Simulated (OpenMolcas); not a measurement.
# Multiconfigurational calculation, with input and output: Co⁴⁺

System: Co⁴⁺, among 5 point charges of −1.69 e at 2.08 Å, trigonal bipyramid (D3h), axial distortion 1.19, whose field is part of the energies.
Method: state-averaged SS-CASPT2, IPEA shift 0.25, imaginary shift 0.1 hartree, closed shells 3s 3p correlated, active space 5 electrons in the shell 3d, basis ANO-RCC-VTZP, DKH2 scalar Hamiltonian, spin-orbit coupling by RASSI with atomic mean-field integrals (OpenMolcas).

**Input**
```
&GATEWAY
Coord
1

Co 0.0 0.0 0.0
Basis=ANO-RCC-VTZP
Group=NoSym
NoMove
AngMom=0.0 0.0 0.0
AMFI
XField
5 Angstrom 0
2.080000 0.000000 0.000000 -1.690000
-1.040000 1.801333 0.000000 -1.690000
-1.040000 -1.801333 0.000000 -1.690000
0.000000 0.000000 2.475200 -1.690000
0.000000 0.000000 -2.475200 -1.690000
&SEWARD
&RASSCF
FileOrb=start.orb
Symmetry=1
Spin=6
nActEl=5 0 0
Inactive=9
Ras2=5
CIRoot=1 1 1
SDav=1
CIMx=300
Iter=120 100
PrWF=0.3
OrbListing=Nothing
MaxOrb=0
>>> COPY $Project.JobIph JOB001
&RASSCF
FileOrb=start.orb
Symmetry=1
Spin=4
nActEl=5 0 0
Inactive=9
Ras2=5
CIRoot=24 24 1
SDav=24
CIMx=300
Iter=120 100
PrWF=0.3
OrbListing=Nothing
MaxOrb=0
>>> COPY $Project.JobIph JOB002
&RASSCF
FileOrb=start.orb
Symmetry=1
Spin=2
nActEl=5 0 0
Inactive=9
Ras2=5
CIRoot=75 75 1
SDav=75
CIMx=300
Iter=120 100
PrWF=0.3
OrbListing=Nothing
MaxOrb=0
>>> COPY $Project.JobIph JOB003
&RASSI
NrOfJobIphs=3 1 24 75
1
1 2 3 4 5 6 7 8 9 10 11 12 13 14 15 16 17 18 19 20 21 22 23 24
1 2 3 4 5 6 7 8 9 10 11 12 13 14 15 16 17 18 19 20 21 22 23 24 25 26 27
28 29 30 31 32 33 34 35 36 37 38 39 40 41 42 43 44 45 46 47 48 49 50 51
52 53 54 55 56 57 58 59 60 61 62 63 64 65 66 67 68 69 70 71 72 73 74 75
IphNames
JOB001
JOB002
JOB003
EJob
SpinOrbit
DIPRint=1.0
SOCoupling=1000.0
Subsets=2
Property=9
'ANGMOM' 1 'ANGMOM' 2 'ANGMOM' 3 'MLTPL  1' 1 'MLTPL  1' 2 'MLTPL  1' 3
'AMFI' 1 'AMFI' 2 'AMFI' 3
SOProperty=3
'ANGMOM' 1 'ANGMOM' 2 'ANGMOM' 3
>>> COPY JOB001 $Project.JobIph
&CASPT2
Multistate=1 1
Frozen=5
IPEA=0.25
Imaginary=0.1
MaxIter=60
WThr=0.0 0.3 0.05
PrWF=0.5
NoMix
>>> COPY JOB002 $Project.JobIph
&CASPT2
Multistate=24 1 2 3 4 5 6 7 8 9 10 11 12 13 14 15 16 17 18 19 20 21 22
23 24
NoMult
Frozen=5
IPEA=0.25
Imaginary=0.1
MaxIter=60
WThr=0.0 0.3 0.05
PrWF=0.5
NoMix
>>> COPY JOB003 $Project.JobIph
&CASPT2
Multistate=75 1 2 3 4 5 6 7 8 9 10 11 12 13 14 15 16 17 18 19 20 21 22
23 24 25 26 27 28 29 30 31 32 33 34 35 36 37 38 39 40 41 42 43 44 45 46
47 48 49 50 51 52 53 54 55 56 57 58 59 60 61 62 63 64 65 66 67 68 69 70
71 72 73 74 75
NoMult
Frozen=5
IPEA=0.25
Imaginary=0.1
MaxIter=60
WThr=0.0 0.3 0.05
PrWF=0.5
NoMix
```

The file start.orb holds starting orbitals from an earlier step. A driver script formed the levels outside the program, from RASSI's spin-orbit matrix and the CASPT2 energies (for multi-state variants, the effective Hamiltonian), averaged over the components of each term or state. The log and the time are those of the CASPT2 step.

Command:
```bash
OMP_NUM_THREADS=1 MOLCAS_MEM=1689 MOLCAS_PROJECT=a pymolcas a.inp > a.log  # once for each step of the input, in one work folder
```

**The program's output (extracts)**
```
--- CASPT2 ---
Orbital specifications:
      -----------------------

      Symmetry species                           1
                                                 a
      Frozen orbitals                            5
      Inactive orbitals                          4
      Active orbitals                            5
      Secondary orbitals                        45
      Deleted orbitals                           0
      Number of basis functions                 59
Type of calculation                        SS-CASPT2
      Fock operator                              state-specific
      IPEA shift                                 0.25
      Real shift                                 0.00
      Imaginary shift                            0.10
      The input orbitals will be transformed to quasi-canonical
Reference energy:       -1396.0916881345
      E2 (Non-variational):      -0.3338939718
      Shift correction:          -0.0000463103
      E2 (Variational):          -0.3339402821
      Total energy:           -1396.4256284166
      Residual norm:              0.0000001488
      Reference weight:           0.96618
      Contributions to the CASPT2 correlation energy
      Active & Virtual Only:         -0.0592036199
      One Inactive Excited:          -0.1767346606
      Two Inactive Excited:          -0.0979556913
::    CASPT2 Root  1     Total energy:  -1396.42562842
--- CASPT2 ---
Orbital specifications:
      -----------------------

      Symmetry species                           1
                                                 a
      Frozen orbitals                            5
      Inactive orbitals                          4
      Active orbitals                            5
      Secondary orbitals                        45
      Deleted orbitals                           0
      Number of basis functions                 59
Type of calculation                        SS-CASPT2
      Fock operator                              state-specific
      IPEA shift                                 0.25
      Real shift                                 0.00
      Imaginary shift                            0.10
      The input orbitals will be transformed to quasi-canonical
Reference energy:       -1395.8984552237
      E2 (Non-variational):      -0.3497347021
      Shift correction:          -0.0000528130
      E2 (Variational):          -0.3497875151
      Total energy:           -1396.2482427388
      Residual norm:              0.0000004335
      Reference weight:           0.96363
      Contributions to the CASPT2 correlation energy
      Active & Virtual Only:         -0.0667232011
      One Inactive Excited:          -0.1860619295
      Two Inactive Excited:          -0.0969495714
Reference energy:       -1395.8984552237
      E2 (Non-variational):      -0.3497346332
      Shift correction:          -0.0000528126
      E2 (Variational):          -0.3497874458
      Total energy:           -1396.2482426695
      Residual norm:              0.0000004335
      Reference weight:           0.96363
      Contributions to the CASPT2 correlation energy
      Active & Virtual Only:         -0.0667231195
      One Inactive Excited:          -0.1860619423
      Two Inactive Excited:          -0.0969495714
::    CASPT2 Root  1     Total energy:  -1396.24824274
::    CASPT2 Root  2     Total energy:  -1396.24824267
::    CASPT2 Root  3     Total energy:  -1396.24824799
::    CASPT2 Root  4     Total energy:  -1396.24823754
::    CASPT2 Root  5     Total energy:  -1396.24798396
::    CASPT2 Root  6     Total energy:  -1396.24794701
::    CASPT2 Root  7     Total energy:  -1396.24749029
::    CASPT2 Root  8     Total energy:  -1396.24795674
::    CASPT2 Root  9     Total energy:  -1396.24806989
::    CASPT2 Root 10     Total energy:  -1396.22724758
::    CASPT2 Root 11     Total energy:  -1396.22724760
::    CASPT2 Root 12     Total energy:  -1396.22759813
::    CASPT2 Root 13     Total energy:  -1396.21284087
::    CASPT2 Root 14     Total energy:  -1396.21274246
::    CASPT2 Root 15     Total energy:  -1396.21243979
::    CASPT2 Root 16     Total energy:  -1396.21243988
::    CASPT2 Root 17     Total energy:  -1396.21117348
::    CASPT2 Root 18     Total energy:  -1396.13444573
::    CASPT2 Root 19     Total energy:  -1396.13366747
::    CASPT2 Root 20     Total energy:  -1396.13366747
::    CASPT2 Root 21     Total energy:  -1396.13375657
::    CASPT2 Root 22     Total energy:  -1396.13378201
::    CASPT2 Root 23     Total energy:  -1396.13402826
::    CASPT2 Root 24     Total energy:  -1396.13396115
--- CASPT2 ---
Orbital specifications:
      -----------------------

      Symmetry species                           1
                                                 a
      Frozen orbitals                            5
      Inactive orbitals                          4
      Active orbitals                            5
      Secondary orbitals                        45
      Deleted orbitals                           0
      Number of basis functions                 59
Type of calculation                        SS-CASPT2
      Fock operator                              state-specific
      IPEA shift                                 0.25
      Real shift                                 0.00
      Imaginary shift                            0.10
      The input orbitals will be transformed to quasi-canonical
Reference energy:       -1395.8163154616
      E2 (Non-variational):      -0.3497608390
      Shift correction:          -0.0000510867
      E2 (Variational):          -0.3498119257
      Total energy:           -1396.1661273873
      Residual norm:              0.0000002097
      Reference weight:           0.96408
      Contributions to the CASPT2 correlation energy
      Active & Virtual Only:         -0.0650129676
      One Inactive Excited:          -0.1954938750
      Two Inactive Excited:          -0.0892539963
Reference energy:       -1395.8163154615
      E2 (Non-variational):      -0.3496851765
      Shift correction:          -0.0000510339
      E2 (Variational):          -0.3497362104
      Total energy:           -1396.1660516719
      Residual norm:              0.0000002095
      Reference weight:           0.96410
      Contributions to the CASPT2 correlation energy
      Active & Virtual Only:         -0.0649892787
      One Inactive Excited:          -0.1954479543
      Two Inactive Excited:          -0.0892479435
::    CASPT2 Root  1     Total energy:  -1396.16612739
::    CASPT2 Root  2     Total energy:  -1396.16605167
::    CASPT2 Root  3     Total energy:  -1396.16644145
::    CASPT2 Root  4     Total energy:  -1396.16644328
::    CASPT2 Root  5     Total energy:  -1396.16582317
::    CASPT2 Root  6     Total energy:  -1396.16582781
::    CASPT2 Root  7     Total energy:  -1396.16564854
::    CASPT2 Root  8     Total energy:  -1396.16761096
::    CASPT2 Root  9     Total energy:  -1396.16760608
::    CASPT2 Root 10     Total energy:  -1396.16645951
::    CASPT2 Root 11     Total energy:  -1396.16645951
::    CASPT2 Root 12     Total energy:  -1396.16587264
::    CASPT2 Root 13     Total energy:  -1396.16588107
::    CASPT2 Root 14     Total energy:  -1396.14576833
::    CASPT2 Root 15     Total energy:  -1396.14587800
::    CASPT2 Root 16     Total energy:  -1396.14611205
::    CASPT2 Root 17     Total energy:  -1396.14611208
::    CASPT2 Root 18     Total energy:  -1396.14707743
::    CASPT2 Root 19     Total energy:  -1396.13920611
::    CASPT2 Root 20     Total energy:  -1396.13921432
::    CASPT2 Root 21     Total energy:  -1396.13844073
::    CASPT2 Root 22     Total energy:  -1396.13725859
::    CASPT2 Root 23     Total energy:  -1396.13725863
::    CASPT2 Root 24     Total energy:  -1396.13672805
::    CASPT2 Root 25     Total energy:  -1396.13674383
::    CASPT2 Root 26     Total energy:  -1396.11394189
::    CASPT2 Root 27     Total energy:  -1396.11393765
::    CASPT2 Root 28     Total energy:  -1396.11292413
::    CASPT2 Root 29     Total energy:  -1396.11335995
::    CASPT2 Root 30     Total energy:  -1396.11309477
```

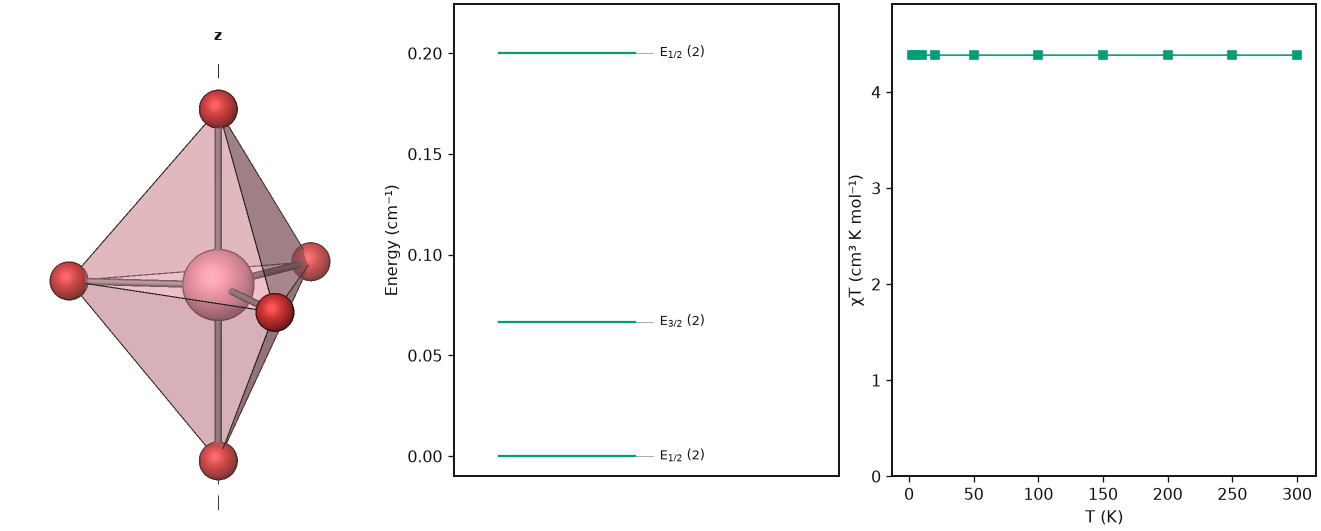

**Figure 1.** Co⁴⁺ (3d⁵) among 5 point charges of −1.69 e at 2.08 Å, arranged as: trigonal bipyramid (D3h), axial distortion 1.19, with its levels and susceptibility. Labels give the representation in O, Td, D4 or D3 as the site allows (double group for half-integer spin) where it could be assigned and, in brackets, the degeneracy; spin-free states, where drawn, share the zero of the spin-orbit levels. Powder susceptibility by Van Vleck's formula. The ground level is E₁/₂, a Kramers doublet, 100 % from states of spin multiplicity 6. Its principal g values are 2.00, 6.01 and 6.01, easy-plane. The next level lies at 0.067 cm⁻¹ (E₃/₂). χT is 4.38 cm³ K mol⁻¹ at 2 K and 4.38 at 300 K, an effective moment of 5.92 μB.

**Results in brief**

- outcome: converged
- energy of the lowest spin-free term: −1396.42563 hartree
- energy of the lowest spin-orbit level: −1396.42589 hartree
- CASPT2 correlation energy: −0.3339 hartree
- largest spread among components of a term: 95.7 cm⁻¹
- lowest reference weight: 0.955
- hardware: 1 CPU thread, shared host
- wall time: 21 s

**Notes**

The components of ²E, which symmetry makes degenerate, are split by 96 cm⁻¹ in CASPT2. This is an artefact; the levels of such states rest on averages and are uncertain by about as much. To bear in mind: point charges lack covalency, field too small at true ligand charges; small active space favours high spin, ground spin may be wrong.
